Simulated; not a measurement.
# AlN: vibrational heat capacity

AlN, cubic, space group Fm3̄m (No. 225); a = 4.010 Å. The phonons behind the curve were computed with LDA from force constants that density-functional perturbation theory gave on 4 × 4 × 4 wavevectors (a plane-wave cutoff of 420 eV and 12 × 12 × 12 k-points), at the computed lattice constants.

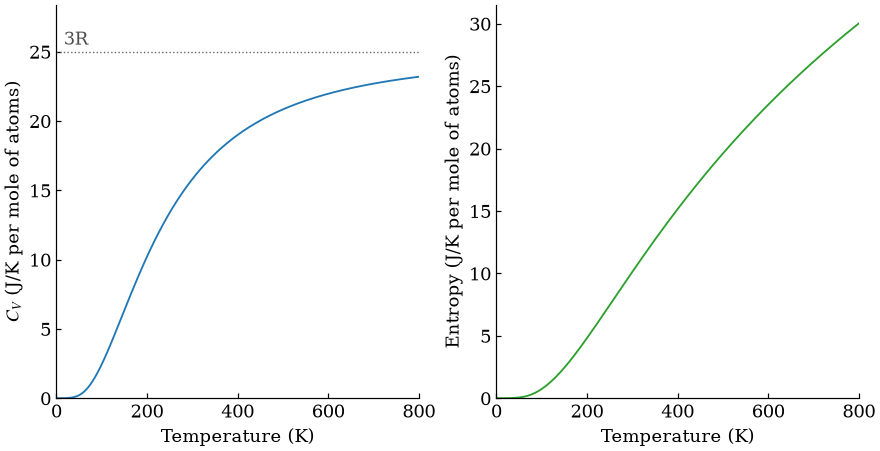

At 300 K the heat capacity is 15.8 J/K per mole of atoms, 63 % of the classical 3R = 24.9. It passes half of the classical value at 234 K. The highest phonon frequency is 896 cm⁻¹, which corresponds to 1288 K: far below that temperature the stiffest modes are hardly excited. The vibrational entropy at 300 K is 10.1 J/K per mole of atoms. The calculation is harmonic and at constant volume, so a measured heat capacity at constant pressure lies somewhat higher at high temperature.

AlN normally takes another structure (P6₃mc).

Run time: 33 s on 4 threads of Arm Neoverse V1, shared host (DFPT phonons, LDA, AlN, 2 atoms, k-mesh 12×12×12, cutoff 420 eV, q-mesh 4×4×4).
